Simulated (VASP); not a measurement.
# Band structure of EuAl₂Ga₂ by spin

EuAl₂Ga₂, tetragonal, space group I4/mmm (No. 139), with a = 4.259 Å and c = 10.933 Å. A PBEsol+U calculation by VASP (6 × 6 × 6 k-points). The cell of 5 atoms carries a moment of 7.03 μB. Zero is the Fermi level, the same for both spins.

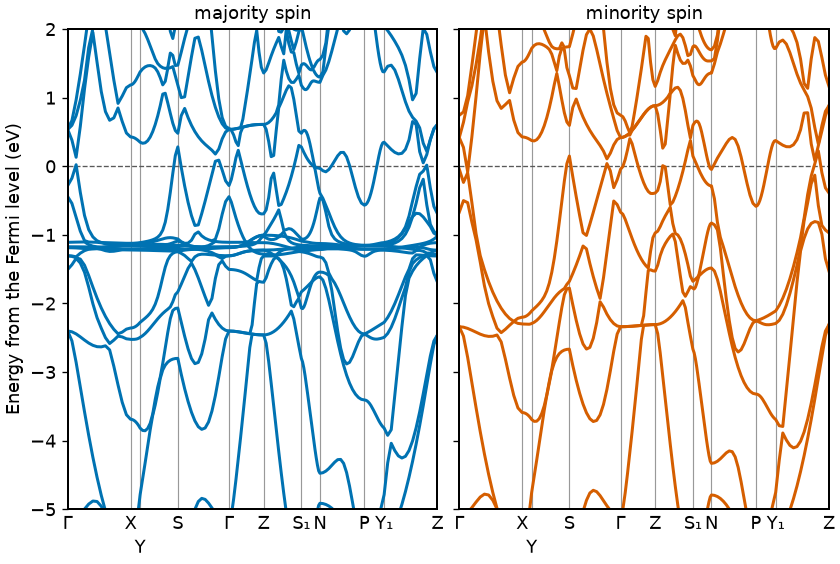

Two majority bands cross the Fermi level. Two minority bands cross the Fermi level. The bands are those of this one magnetic state; whether another order of the moments lies lower isn't tested here.

Cost of the run (VASP, SCF and bands, PBEsol+U, spin-polarised, EuAl2Ga2, 5 atoms, k-mesh 6×6×6, cutoff 450 eV): 3.5 min of wall time on 8 MPI ranks of Intel Xeon Platinum 8488C (Sapphire Rapids), shared host.
